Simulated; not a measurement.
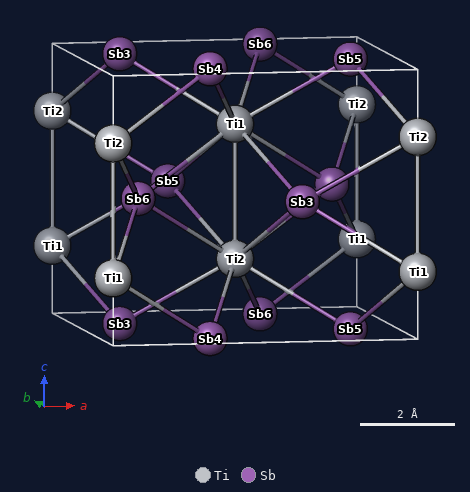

Fig. 1: The input geometry (ball-and-stick view of the cell 2 times as large as that of the calculation, set on its symmetry axes, seen slightly off an axis; atoms are numbered from 1 in the order of the input). An atom can appear more than once, as a periodic image.

Single-point calculation, with input and output: TiSb$_{2}$

System: TiSb$_{2}$ (6 atoms in the cell).
Method: DFT PBEsol, scalar-relativistic, plane waves, PAW, no spin polarisation.

The structure derives from an entry of the Crystallography Open Database. It belongs to a series of runs on one base structure; here: the database's cell and atoms. Figures and captions count atoms from 1; the log counts them from 0 in places.

Input file:
```yaml
crystal:
  lattice:
    - [-3.33, 3.33, 2.909]
    - [3.33, -3.33, 2.909]
    - [3.33, 3.33, -2.909]
  atoms:
    - { symbol: Ti, position: [0.25, 0.25, 0.0] }
    - { symbol: Ti, position: [0.75, 0.75, 0.0] }
    - { symbol: Sb, position: [0.65156, 0.15156, 0.80312] }
    - { symbol: Sb, position: [0.15156, 0.34844, 0.5] }
    - { symbol: Sb, position: [0.34844, 0.84844, 0.19688] }
    - { symbol: Sb, position: [0.84844, 0.65156, 0.5] }
basis:
  ecutwfc: 420
kpoints:
  mp_grid: { grid: [8, 8, 8] }
hamiltonian:
  xc: pbesol
scf:
  occupations: { method: gaussian, width: 0.1 }
output:
  forces: true
  stress: true
  eigenvalues: true
  populations: true
```

Machine: 1 thread of Arm Neoverse V1, 24 GiB of memory available, shared host.

Command:
```bash
dft run input.yaml --threads 1 --pin off --max-ram 2560MiB --backend cpu --events-out ev --progress --plain --runs-dir out
```

The program's output:
```
Engine: dft, aarch64-unknown-linux-gnu
Pseudopotentials: kind: paw
Pseudopotential: Ti, paw, valence charge 12, recommended cutoff 420 eV (normal), Ti.paw
Pseudopotential: Sb, paw, valence charge 15, recommended cutoff 420 eV (normal), Sb.paw
Functional definition: PBEsol
  exchange = pbesol_x
  correlation = pbesol_c
Crystal: 6 atoms, lattice volume = 129.030 Å³
Basis set: ecut = 420 eV, 2513 PW (Γ), exchange–correlation on 80×80×80 points (8 copies of the dense FFT grid, shifted against one another)
Bands: 51, of which v1, the nominal top of the filled ones, is band 42 counted from 1 (41 counted from 0)
Symmetry: 16 space group operations
Space group: I4/mcm (ITA 140), of the structure as read, at distance tolerance 5.1e-5 Å
k-points: 59 of 512
Non-local potential: Ti, projectors of the file, l = 0: 3, l = 1: 2, l = 2: 3, l = 3: 1
Non-local potential: Sb, projectors of the file, l = 0: 2, l = 1: 2, l = 2: 2, l = 3: 2
PAW form: soft (Blöchl's): semilocal exchange-correlation on the pseudo side does not see the compensation charge
PAW frozen core: Ti, regenerated for the run's functional, and the local potential with it (the file was generated under x = pbe(κ = 0.804, μ = 0.2195149727645171), c = pbe(β = 0.06672455060314922))
PAW frozen core: Sb, regenerated for the run's functional, and the local potential with it (the file was generated under x = pbe(κ = 0.804, μ = 0.2195149727645171), c = pbe(β = 0.06672455060314922))
PAW one-centre angular grid: Ti, 590 points (default); XC on 64 Gauss nodes
PAW one-centre angular grid: Sb, 590 points (default); XC on 64 Gauss nodes
Initial density: superposition of atomic densities (neutral atoms: chi_scale 0, normalization atom), corrected by the library's trained network
Initial wavefunctions: pseudopotential atomic-orbital guess
Functional: x = pbesol(κ = 0.804, μ = 0.12345679012345678), c = pbesol(β = 0.046)
SCF iter   1: F=—  HF=-30582.933090 eV  |F-HF|=—  |Δ(HF+E_count)|=         —  Δρ=5.06e-3  dr2=1.83e-2  ethr=1.77e-3  ⟨swp⟩=7.5  Hψ=13444  notcnv=0
preconditioner: auto → Kerker (q_TF=auto, 2.540 Å⁻¹)  [metal: Δε(μ)=0.057 eV  Ē_g=6.360 eV  σ=0.100 eV  W_gap=0.30  n_scr=42 (ndim 8)  ℏωp=17.3 eV  f_vac=0.000  D(μ)=1.42/eV (n_scr^D=4)]
SCF iter   2: F=—  HF=-30582.929561 eV  |F-HF|=—  |Δ(HF+E_count)|=   3.53e-3  Δρ=2.51e-3  dr2=4.33e-3  ethr=2.18e-5  ⟨swp⟩=3.0  Hψ=5958  notcnv=0  defer=4
SCF iter   3: F=—  HF=-30582.929273 eV  |F-HF|=—  |Δ(HF+E_count)|=   2.88e-4  Δρ=4.73e-4  dr2=2.12e-4  ethr=5.16e-6  ⟨swp⟩=2.1  Hψ=5121  notcnv=0  defer=4
SCF iter   4: F=—  HF=-30582.929267 eV  |F-HF|=—  |Δ(HF+E_count)|=   5.81e-6  Δρ=7.18e-5  dr2=8.69e-6  ethr=2.52e-7  ⟨swp⟩=2.0  Hψ=3595  notcnv=0  defer=4
SCF iter   5: F=—  HF=-30582.929266 eV  |F-HF|=—  |Δ(HF+E_count)|=   9.03e-7  Δρ=2.16e-5  dr2=6.65e-7  ethr=1.03e-8  ⟨swp⟩=2.0  Hψ=5263  notcnv=0  defer=4
SCF iter   6: F=—  HF=-30582.929266 eV  |F-HF|=—  |Δ(HF+E_count)|=   1.50e-7  Δρ=6.59e-6  dr2=1.06e-7  ethr=1.19e-10  ⟨swp⟩=9.9  Hψ=13390  notcnv=0
SCF iter   7: F=-30582.929266 eV  HF=-30582.929266 eV  |F-HF|=1.94e-9  |Δ(HF+E_count)|=   1.86e-8  Δρ=1.40e-6  dr2=3.41e-9  ethr=1.19e-10  ⟨swp⟩=4.0  Hψ=9025  notcnv=0
SCF 1 converged in 7 iterations: F = -30582.929266 eV  dr2 = 3.41e-9
  greatest PAW one-centre occupation: 0.999 electrons in one spin orbital (limit 2), on the Ti atom at site 1 (counted from 0), in its partial waves of l = 0
SCF converged after 7 iterations
Free energy (F): -30582.929266 eV
Harris-Foulkes:  -30582.929266 eV  (|F-HF|=1.94e-9)
Internal energy: -30582.922174 eV  (E = F + TS)
E sigma→0 (E₀):  -30582.925720 eV
Entropy (-TS):   -0.007092 eV (-1.182 meV/atom)
Fermi energy:    13.524559 eV
--- Per-component energies (eV) ---
  E_band       = -775.545076
  E_kinetic    = 1381.757103
  E_local      = -7038.412490  (includes V_loc(G=0)·N_el)
  E_nonlocal   = 1481.125995
  E_hartree    = 3181.343485
  E_xc         = -747.481288
  E_vxc        = -635.241494  (∫ρ·V_xc dr)
  E_paw        = -20049.575690  (= ΣΔE_a)
  E_vpaw       = -2327.461964  (= ΣTr[D̂ρ^β])
  E_aug_tail   = 0.000223  (compensation charges beyond the density's cutoff)
  E_ewald      = -8793.285707
  E_core_change = 1.606197  (= ΣΔE_core)
  E_smearing   = -0.007092  (= −TS)
  E_closure    = 0.000000  (closes the sum)
  Σ components = -30582.929266   (vs F -30582.929266, Δ=0.00e0)
--- Forces (eV/Å), atoms counted from 1 ---
  atom   1  Ti     0.00000000     0.00000000     0.00000000
  atom   2  Ti     0.00000000    -0.00000000    -0.00000000
  atom   3  Sb     0.11809352     0.11809352     0.00000000
  atom   4  Sb    -0.11809352     0.11809352     0.00000000
  atom   5  Sb    -0.11809352    -0.11809352    -0.00000000
  atom   6  Sb     0.11809352    -0.11809352    -0.00000000
  max |Σ_I F_I| component: 4.16e-17 eV/Å
--- Stress (GPa, compression-positive) ---
       -1.853411      -0.000000       0.000000
       -0.000000      -1.853411       0.000000
        0.000000       0.000000      -2.976217
  P = ⅓ Tr σ = -2.2277 GPa (-22.277 kbar)
--- Band table (eV; the first three rows and the last of 59) ---
  k-point 0: bands = ["-43.2609", "-43.2191", "-19.7664", "-19.6882", "-19.6882", "-19.6448", "-19.6448", "-19.3996", "-15.5213", "-15.5155", "-15.4657", "-15.4207", "-15.4207", "-15.4201", "-15.4152", "-15.4152", "-15.3974", "-15.3723", "-15.3663", "-15.3663", "-15.3619", "-15.3607", "-15.3607", "-15.3583", "-15.3523", "-15.3337", "-15.3136", "-15.3136", "0.7641", "4.7459", "5.7038", "5.7038", "8.7357", "9.4788", "9.4788", "9.8424", "9.9644", "10.5697", "10.5697", "11.0407", "11.9198", "12.6697", "13.9020", "14.3288", "14.9656", "14.9656", "15.2568", "15.2568", "15.4178", "15.9598", "17.2473"]
  k-point 1: bands = ["-43.2609", "-43.2191", "-19.7666", "-19.6887", "-19.6880", "-19.6452", "-19.6446", "-19.3998", "-15.5223", "-15.5163", "-15.4683", "-15.4272", "-15.4199", "-15.4195", "-15.4156", "-15.4061", "-15.3956", "-15.3734", "-15.3672", "-15.3656", "-15.3639", "-15.3598", "-15.3583", "-15.3577", "-15.3517", "-15.3364", "-15.3138", "-15.3122", "0.8646", "4.6345", "5.4110", "5.7181", "8.8967", "9.1222", "9.5217", "9.5881", "10.3759", "10.7865", "11.0225", "11.0680", "11.8145", "12.5720", "14.1378", "14.4784", "14.8244", "15.0936", "15.1618", "15.2616", "15.4901", "15.9362", "16.9329"]
  k-point 2: bands = ["-43.2609", "-43.2191", "-19.7672", "-19.6900", "-19.6875", "-19.6460", "-19.6443", "-19.4001", "-15.5249", "-15.5172", "-15.4742", "-15.4324", "-15.4182", "-15.4181", "-15.4164", "-15.3968", "-15.3909", "-15.3762", "-15.3696", "-15.3653", "-15.3637", "-15.3585", "-15.3554", "-15.3540", "-15.3504", "-15.3420", "-15.3142", "-15.3103", "1.1560", "4.3007", "4.7878", "5.7530", "9.0007", "9.1603", "9.6396", "9.7073", "10.0053", "10.9832", "11.5559", "11.7456", "11.8319", "12.3628", "14.2157", "14.5542", "14.9391", "15.2264", "15.3492", "15.3593", "15.6741", "16.0282", "16.5265"]
  k-point 58: bands = ["-43.2607", "-43.2191", "-19.7696", "-19.6903", "-19.6903", "-19.6462", "-19.6462", "-19.4017", "-15.5316", "-15.5251", "-15.4891", "-15.4632", "-15.4103", "-15.4103", "-15.3933", "-15.3933", "-15.3770", "-15.3766", "-15.3766", "-15.3636", "-15.3608", "-15.3608", "-15.3454", "-15.3448", "-15.3442", "-15.3401", "-15.3167", "-15.3167", "3.0259", "3.8679", "3.8679", "3.9026", "7.3941", "7.7749", "10.2998", "10.2998", "11.0345", "11.5623", "12.7252", "13.0242", "13.0962", "14.0722", "14.0722", "14.1625", "14.2971", "15.4364", "15.4364", "15.7804", "15.7804", "16.0876", "16.9750"]
--- Löwdin populations: 6 sites ---
  site symbol       q [e]
     0     Ti     11.6555
     1     Ti     11.6555
     2     Sb     15.0826
     3     Sb     15.0826
     4     Sb     15.0826
     5     Sb     15.0826
  spilling = 0.004267 (of n_electrons = 84.000000)
```

File populations.tsv:
```
# site	symbol	l	j	q
# orbitals = lowdin
# n_electrons = 84.000000
# spilling = 0.004267
0	Ti	0_3S	-	1.939107
0	Ti	0_4S	-	0.588554
0	Ti	1_3P	-	5.992706
0	Ti	2_3D	-	3.135128
1	Ti	0_3S	-	1.939107
1	Ti	0_4S	-	0.588554
1	Ti	1_3P	-	5.992706
1	Ti	2_3D	-	3.135128
2	Sb	0_5S	-	1.687498
2	Sb	1_5P	-	3.398977
2	Sb	2_4D	-	9.996172
3	Sb	0_5S	-	1.687498
3	Sb	1_5P	-	3.398977
3	Sb	2_4D	-	9.996172
4	Sb	0_5S	-	1.687498
4	Sb	1_5P	-	3.398977
4	Sb	2_4D	-	9.996172
5	Sb	0_5S	-	1.687498
5	Sb	1_5P	-	3.398977
5	Sb	2_4D	-	9.996172
```

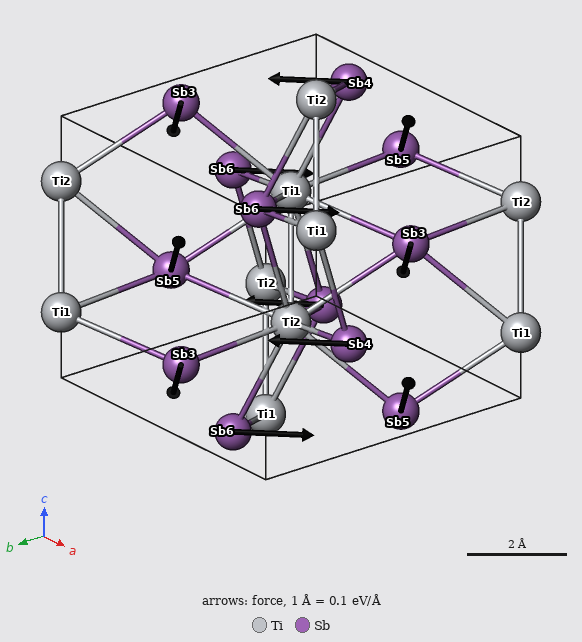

Fig. 2: Forces on the atoms as black arrows (ball-and-stick view of the cell 2 times as large as that of the calculation, set on its symmetry axes, seen at an oblique angle; atoms are numbered from 1 in the order of the input). The largest act on all 4 Sb atoms (0.17 eV/Å). The geometry is not a stationary point of this energy.

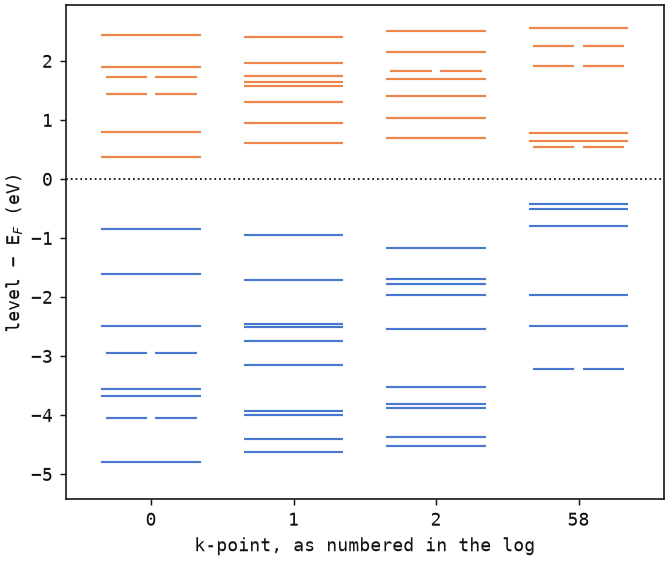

Fig. 3: Kohn–Sham levels near the Fermi level (dotted) at the few k-points that the log prints; levels within 0.02 eV of each other stand side by side. The system is metallic on the full mesh.

Results in brief:

| quantity | value |
| --- | --- |
| outcome | converged |
| space group (tolerance 0.01 Å) | I4/mcm (140) |
| electrons treated | 84 |
| free energy | −30582.9293 eV |
| Fermi energy | 13.525 eV |
| gap on the k-point mesh | none (metallic) |
| pressure | −2.23 GPa |
| largest force (length of the vector) | 0.167 eV/Å |
| wall time | 29 s |
| peak memory | 0.56 GiB |
